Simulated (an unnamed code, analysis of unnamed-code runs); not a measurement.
# Ge_Se in monolayer GeSe: energy, spin and levels, part 2 of 3

Question: what does Ge_Se cost in monolayer GeSe, which spin state does it take, and where do its states lie against the vacuum level? Model: a cell of 36 host atoms with 1 Se taken out and 1 Ge put in, with vacuum above and below.

unnamed code; plane-wave PAW DFT, PBEsol; supercells relaxed in a periodic cell with vacuum, the primitive cell and the final single points with the Coulomb interaction cut along the normal.

So far. Step 4 (Band edges against the vacuum level): The band edges were searched for over the zone, on the density of this mesh. The valence top lies 4.34 eV and the conduction bottom 3.49 eV below the vacuum level: a gap of 0.85 eV.

## (5) Relaxing the neutral defect

Level of this step: plane-wave PAW DFT, PBEsol, fully periodic cell with vacuum; relaxation of a defect in a monolayer at fixed charge, a uniform background where charged (unnamed code).

Atoms start from random displacements, so no symmetry is imposed. The relaxation runs in a plain periodic cell, 17 Å high against 32 Å with the cut-off, with 14 Å between the perfect sheet and its image; that is cheaper, but a defect with a dipole feels the field of its images there.

q0.relax/input.yaml

```yaml
crystal:
  lattice:
    - [12.212171, 0.0, 0.0]
    - [0.0, 11.82691321, 0.0]
    - [0.0, 0.0, 17.0]
  atoms:
    - { symbol: Ge, position: [-0.0080035, 0.0, 0.43110058] }
    - { symbol: Ge, position: [0.15866316, 0.16666667, 0.56889942] }
    - { symbol: Se, position: [0.3050035, 0.33333333, 0.57758751] }
    - { symbol: Se, position: [0.13833684, 0.16666667, 0.42241249] }
    - { symbol: Ge, position: [-0.0080035, 0.33333333, 0.43110058] }
    - { symbol: Ge, position: [0.15866316, 0.5, 0.56889942] }
    - { symbol: Se, position: [0.3050035, 0.66666667, 0.57758751] }
    - { symbol: Se, position: [0.13833684, 0.5, 0.42241249] }
    - { symbol: Ge, position: [-0.0080035, 0.66666667, 0.43110058] }
    - { symbol: Ge, position: [0.15866316, 0.83333333, 0.56889942] }
    - { symbol: Se, position: [0.3050035, 1.0, 0.57758751] }
    - { symbol: Se, position: [0.13833684, 0.83333333, 0.42241249] }
    - { symbol: Ge, position: [0.32532983, 0.0, 0.43110058] }
    - { symbol: Ge, position: [0.4919965, 0.16666667, 0.56889942] }
    - { symbol: Se, position: [0.63833684, 0.33333333, 0.57758751] }
    - { symbol: Se, position: [0.47167017, 0.16666667, 0.42241249] }
    - { symbol: Ge, position: [0.32532983, 0.33333333, 0.43110058] }
    - { symbol: Ge, position: [0.4919965, 0.5, 0.56889942] }
    - { symbol: Se, position: [0.63833684, 0.66666667, 0.57758751] }
    - { symbol: Ge, position: [0.47167017, 0.5, 0.42241249] }
    - { symbol: Ge, position: [0.32532983, 0.66666667, 0.43110058] }
    - { symbol: Ge, position: [0.4919965, 0.83333333, 0.56889942] }
    - { symbol: Se, position: [0.63833684, 1.0, 0.57758751] }
    - { symbol: Se, position: [0.47167017, 0.83333333, 0.42241249] }
    - { symbol: Ge, position: [0.65866316, 0.0, 0.43110058] }
    - { symbol: Ge, position: [0.82532983, 0.16666667, 0.56889942] }
    - { symbol: Se, position: [0.97167017, 0.33333333, 0.57758751] }
    - { symbol: Se, position: [0.8050035, 0.16666667, 0.42241249] }
    - { symbol: Ge, position: [0.65866316, 0.33333333, 0.43110058] }
    - { symbol: Ge, position: [0.82532983, 0.5, 0.56889942] }
    - { symbol: Se, position: [0.97167017, 0.66666667, 0.57758751] }
    - { symbol: Se, position: [0.8050035, 0.5, 0.42241249] }
    - { symbol: Ge, position: [0.65866316, 0.66666667, 0.43110058] }
    - { symbol: Ge, position: [0.82532983, 0.83333333, 0.56889942] }
    - { symbol: Se, position: [0.97167017, 1.0, 0.57758751] }
    - { symbol: Se, position: [0.8050035, 0.83333333, 0.42241249] }
basis:
  ecutwfc: 420
  xc_grid: 2
hamiltonian:
  xc: pbesol
kpoints:
  mp_grid: { grid: [1, 1, 1] }
scf:
  occupations: { method: fixed }
  max_iter: 100
output:
  forces: true
relax:
  f_tol: 0.02
  max_steps: 80
  random_displacement: { amplitude: 0.03, seed: 7604 }
```

Started as:

```console
$ dft run input.yaml --threads 4 --pin off --max-ram 10362MiB --backend cpu --events-out ev --progress --plain --runs-dir out
```

Numbers of over 12 decimals in the logs are rounded to 6 here.

What it wrote:

```text
[...]
Crystal: 36 atoms, lattice volume = 2455.349 Å³
Basis set: ecut = 420 eV, 48011 PW (Γ), exchange–correlation on 180×160×240 points (8 copies of the dense FFT grid, shifted against one another)
Bands: 323, of which v1, the nominal top of the filled ones, is band 269 counted from 1 (268 counted from 0)
Symmetry: 1 space group operations
k-points: 1
[...]
SCF iter   1: F=—  HF=-173031.854680 eV  |F-HF|=—  |Δ(HF+E_count)|=         —  Δρ=2.65e-3  dr2=4.65e-1  ethr=1.77e-3  ⟨swp⟩=5.0  Hψ=1011  notcnv=0  defer=49
[...]
SCF iter  10: F=-173031.729442 eV  HF=-173031.729441 eV  |F-HF|=7.98e-7  |Δ(HF+E_count)|=   2.32e-6  Δρ=5.59e-6  dr2=1.07e-6  ethr=1.86e-9  ⟨swp⟩=4.0  Hψ=850  notcnv=0
SCF 1 converged in 10 iterations: F = -173031.729442 eV  dr2 = 1.07e-6
[...]
relax step   1: F+E_penalty+E_count = -173031.72944222 eV  Δ(F+E_penalty+E_count) = +0.000e0 eV  max|allowed force component| = 7.417e-1 eV/Å  Δτ_max = 0.0000 Å  (10 SCF iters, dr2 threshold 1.00e-5 eV, accepted)
[...]
relax step   2: F+E_penalty+E_count = -173032.37195852 eV  Δ(F+E_penalty+E_count) = -6.425e-1 eV  max|allowed force component| = 3.216e-1 eV/Å  Δτ_max = 0.1986 Å  (7 SCF iters, dr2 threshold 3.44e-5 eV, accepted)
relax step   3: F+E_penalty+E_count = -173032.47182301 eV  Δ(F+E_penalty+E_count) = -9.986e-2 eV  max|allowed force component| = 1.485e-1 eV/Å  Δτ_max = 0.1510 Å  (7 SCF iters, dr2 threshold 6.46e-6 eV, accepted)
relax step   4: F+E_penalty+E_count = -173032.49865983 eV  Δ(F+E_penalty+E_count) = -2.684e-2 eV  max|allowed force component| = 6.496e-2 eV/Å  Δτ_max = 0.0425 Å  (6 SCF iters, dr2 threshold 4.14e-6 eV, accepted)
relax step   5: F+E_penalty+E_count = -173032.49269246 eV  Δ(F+E_penalty+E_count) = +5.967e-3 eV  max|allowed force component| = 1.448e-1 eV/Å  Δτ_max = 0.0831 Å  (8 SCF iters, dr2 threshold 8.08e-7 eV, rejected (line search))
relax step   6: F+E_penalty+E_count = -173032.51192829 eV  Δ(F+E_penalty+E_count) = -1.327e-2 eV  max|allowed force component| = 2.119e-2 eV/Å  Δτ_max = 0.0403 Å  (9 SCF iters, accepted)
relax step   7: F+E_penalty+E_count = -173032.51320881 eV  Δ(F+E_penalty+E_count) = -1.281e-3 eV  max|allowed force component| = 2.436e-2 eV/Å  Δτ_max = 0.0175 Å  (8 SCF iters, accepted)
[...]
relax step   8: F+E_penalty+E_count = -173032.51380038 eV  Δ(F+E_penalty+E_count) = -5.916e-4 eV  max|allowed force component| = 8.325e-3 eV/Å  Δτ_max = 0.0089 Å  (6 SCF iters, accepted)
SCF converged after 6 iterations
Free energy (F): -173032.513800 eV
[...]
Internal energy: -173032.513800 eV  (E = F + TS)
E sigma→0 (E₀):  -173032.513800 eV
Fermi energy:    -0.065371 eV
[...]
--- Forces (eV/Å), atoms counted from 1 ---
  atom   1  Ge     0.00282154     0.00032263    -0.00364856
  atom   2  Ge     0.00021907     0.00119966     0.00347221
  atom   3  Se     0.00056596    -0.00366892     0.00098310
  atom   4  Se     0.00154224    -0.00234703    -0.00055073
  atom   5  Ge    -0.00832406    -0.00158248     0.00052111
  atom   6  Ge    -0.00319604    -0.00077672     0.00244569
  atom   7  Se     0.00275127     0.00478021    -0.00072249
  atom   8  Se     0.00286268     0.00200888    -0.00103338
  atom   9  Ge    -0.00757409     0.00090313     0.00050828
  atom  10  Ge    -0.00010969     0.00058992     0.00348548
  atom  11  Se     0.00056359    -0.00154519    -0.00091940
  atom  12  Se     0.00139672     0.00012177    -0.00019070
  atom  13  Ge     0.00496269     0.00028797     0.00051064
  atom  14  Ge    -0.00367438     0.00135275     0.00159372
  atom  15  Se    -0.00213616     0.00341307     0.00636857
  atom  16  Se     0.00159021    -0.00297644    -0.00286655
  atom  17  Ge    -0.00435770     0.00296391    -0.00369079
  atom  18  Ge     0.00709453     0.00226089    -0.00670516
  atom  19  Se    -0.00345196    -0.00509179     0.00446519
  atom  20  Ge    -0.00053375    -0.00122304    -0.00130558
  atom  21  Ge    -0.00442662    -0.00264416     0.00002972
  atom  22  Ge    -0.00394814    -0.00221931     0.00029057
  atom  23  Se     0.00362062     0.00043356     0.00297797
  atom  24  Se     0.00232543     0.00241506    -0.00209966
[...]
atom  29  Ge     0.00562103    -0.00393435    -0.00434491
  atom  30  Ge    -0.00092323     0.00153985    -0.00064694
  atom  31  Se     0.00225208    -0.00237536     0.00151057
  atom  32  Se     0.00226380    -0.00120987     0.00074020
  atom  33  Ge     0.00378497     0.00520440    -0.00160214
  atom  34  Ge    -0.00253809     0.00171256    -0.00308309
  atom  35  Se    -0.00514809    -0.00090033     0.00598800
  atom  36  Se     0.00272598    -0.00319621     0.00103121
  max |Σ_I F_I| component: 3.55e-5 eV/Å
--- Relaxed structure (8 steps of the walk, 7 accepted, 0 SCFs on fresh bases) ---
  F+E_penalty+E_count = -173032.51380038 eV   max|allowed force component| = 8.325e-3 eV/Å
  atoms:
    - { symbol: Ge, position: [-0.004174, 0.000997, 0.427606] }
    - { symbol: Ge, position: [0.160966, 0.172627, 0.569874] }
    - { symbol: Se, position: [0.305146, 0.335017, 0.585638] }
    - { symbol: Se, position: [0.142739, 0.178636, 0.421087] }
    - { symbol: Ge, position: [-0.003679, 0.335836, 0.428574] }
    - { symbol: Ge, position: [0.162252, 0.500201, 0.572379] }
    - { symbol: Se, position: [0.305123, 0.665006, 0.585472] }
    - { symbol: Se, position: [0.138518, 0.500019, 0.423764] }
    - { symbol: Ge, position: [-0.003577, 0.664770, 0.428628] }
    - { symbol: Ge, position: [0.160903, 0.827854, 0.569772] }
    - { symbol: Se, position: [0.301968, 1.000376, 0.582035] }
    - { symbol: Se, position: [0.142427, 0.822146, 0.421044] }
    - { symbol: Ge, position: [0.322577, 0.000265, 0.433722] }
    - { symbol: Ge, position: [0.492951, 0.164864, 0.574300] }
    - { symbol: Se, position: [0.633628, 0.333221, 0.583362] }
    - { symbol: Se, position: [0.468263, 0.168331, 0.424177] }
    - { symbol: Ge, position: [0.339927, 0.337843, 0.436385] }
    - { symbol: Ge, position: [0.500442, 0.500715, 0.554210] }
    - { symbol: Se, position: [0.633935, 0.667684, 0.583290] }
    - { symbol: Ge, position: [0.477677, 0.500690, 0.401155] }
    - { symbol: Ge, position: [0.339287, 0.663163, 0.436024] }
    - { symbol: Ge, position: [0.492841, 0.835795, 0.574236] }
    - { symbol: Se, position: [0.637911, 1.000095, 0.577876] }
    - { symbol: Se, position: [0.468309, 0.832239, 0.424135] }
    - { symbol: Ge, position: [0.667390, 0.000181, 0.427353] }
    - { symbol: Ge, position: [0.824351, 0.166451, 0.562516] }
    - { symbol: Se, position: [0.969024, 0.330187, 0.578451] }
    - { symbol: Se, position: [0.808200, 0.161882, 0.415449] }
    - { symbol: Ge, position: [0.643768, 0.342541, 0.434680] }
    - { symbol: Ge, position: [0.826014, 0.500203, 0.570633] }
    - { symbol: Se, position: [0.969203, 0.670234, 0.578526] }
    - { symbol: Se, position: [0.797339, 0.500581, 0.423110] }
    - { symbol: Ge, position: [0.644853, 0.659149, 0.434594] }
    - { symbol: Ge, position: [0.824642, 0.834048, 0.562459] }
    - { symbol: Se, position: [0.966652, 1.000117, 0.576656] }
    - { symbol: Se, position: [0.807892, 0.837695, 0.415401] }
```

The job ended after 53 s (4 threads of Intel Xeon 6975P-C (Granite Rapids), shared host; peak memory 2.5 GiB; 3.3 min of CPU time).

In the next tables energies count from the displaced start, and moves from the positions in the input.

Step by step:

| step | energy less that of the first step (eV) | largest force component (eV/Å) |
| --- | --- | --- |
| 1 | 0.0000 | 0.7417 |
| 2 | -0.6425 | 0.3216 |
| 3 | -0.7424 | 0.1485 |
| 4 | -0.7692 | 0.0650 |
| 5 | -0.7632 | 0.1448 |
| 6 | -0.7825 | 0.0212 |
| 7 | -0.7838 | 0.0244 |
| 8 | -0.7844 | 0.0083 |

Relaxation step 5 was tried and not accepted.

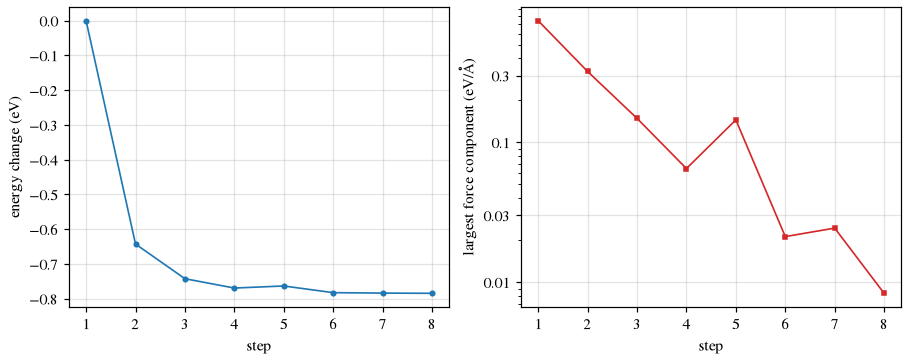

Energy and largest force along the relaxation.

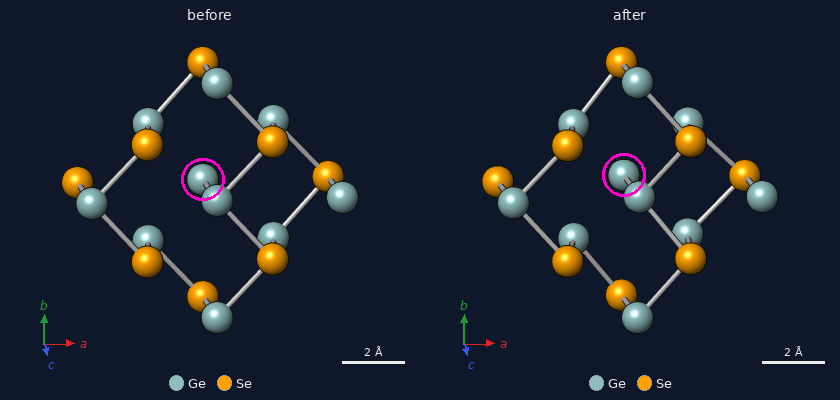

Before and after: the atoms that start within 5 Å of the centre. Ge20, which moves most, is ringed if it is among them.

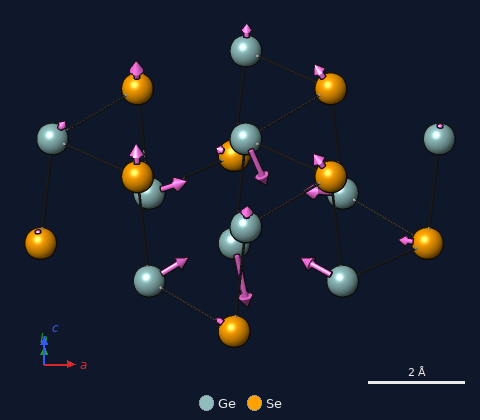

Displacements in the relaxation from the typed sites near the centre, exaggerated, the mean shift taken out; the longest in the cell stands for 0.37 Å.

The atoms that moved most (Å, from the sites as typed, ahead of the random displacement, the mean shift of all atoms taken out):

| atom | dx | dy | dz | length |
| --- | --- | --- | --- | --- |
| Ge20 | 0.067 | 0.004 | -0.361 | 0.367 |
| Ge18 | 0.096 | 0.005 | -0.249 | 0.267 |
| Ge29 | -0.189 | 0.105 | 0.062 | 0.224 |
| Ge33 | -0.175 | -0.093 | 0.060 | 0.207 |
| Ge17 | 0.172 | 0.050 | 0.091 | 0.200 |
| Ge21 | 0.164 | -0.045 | 0.084 | 0.190 |
| Se4 | 0.047 | 0.138 | -0.022 | 0.147 |
| Se12 | 0.043 | -0.136 | -0.023 | 0.145 |

The relaxed structure:

```xyz
36
Lattice="12.2122 0.0000 0.0000 0.0000 11.8269 0.0000 0.0000 0.0000 17.0000" Properties=species:S:1:pos:R:3
Ge   -0.0510    0.0118    7.2693
Ge    1.9657    2.0416    9.6879
Se    3.7265    3.9622    9.9558
Se    1.7431    2.1127    7.1585
Ge   -0.0449    3.9719    7.2858
Ge    1.9815    5.9158    9.7304
Se    3.7262    7.8650    9.9530
Se    1.6916    5.9137    7.2040
Ge   -0.0437    7.8622    7.2867
Ge    1.9650    9.7910    9.6861
Se    3.6877   11.8314    9.8946
Se    1.7393    9.7235    7.1578
Ge    3.9394    0.0031    7.3733
Ge    6.0200    1.9498    9.7631
Se    7.7380    3.9410    9.9172
Se    5.7185    1.9908    7.2110
Ge    4.1513    3.9956    7.4186
Ge    6.1115    5.9219    9.4216
Se    7.7417    7.8966    9.9159
Ge    5.8335    5.9216    6.8196
Ge    4.1434    7.8432    7.4124
Ge    6.0187    9.8849    9.7620
Se    7.7903   11.8280    9.8239
Se    5.7191    9.8428    7.2103
Ge    8.1503    0.0021    7.2650
Ge   10.0671    1.9686    9.5628
Se   11.8339    3.9051    9.8337
Se    9.8699    1.9146    7.0626
Ge    7.8618    4.0512    7.3896
Ge   10.0874    5.9159    9.7008
Se   11.8361    7.9268    9.8349
Se    9.7372    5.9203    7.1929
Ge    7.8751    7.7957    7.3881
Ge   10.0707    9.8642    9.5618
Se   11.8049   11.8283    9.8031
Se    9.8661    9.9073    7.0618
```

The atoms nearest to the centre after the run:

| atom | distance (Å) |
| --- | --- |
| Ge20 | 0.369 |
| Ge18 | 2.268 |
| Ge17 | 2.515 |
| Ge21 | 2.528 |
| Ge29 | 2.816 |
| Ge33 | 2.839 |
| Se15 | 3.910 |
| Se19 | 3.917 |
| Se16 | 3.923 |
| Se24 | 3.930 |
| Se7 | 3.953 |
| Se3 | 3.955 |

With the common shift of the atoms taken out, the largest displacement is 0.37 Å, and the sheet with its defect is 0.50 Å thicker than the perfect one.

(Continued in part 3 of 3.)

[Logs are printed without paths, hosts, clocks, repeated set-up lines and the standing remarks that a program may print on its own settings, such as how far it seeks lower states.]

[Hosts, paths, dates, database ids (printed as entryN), source tags and the programs' standing remarks are cut or masked in the printed files.]

[Maps of the electrostatic potential energy from the unnamed code leave out the sawtooth potential of an applied field or a dipole correction, so their vacuum need not be flat.]
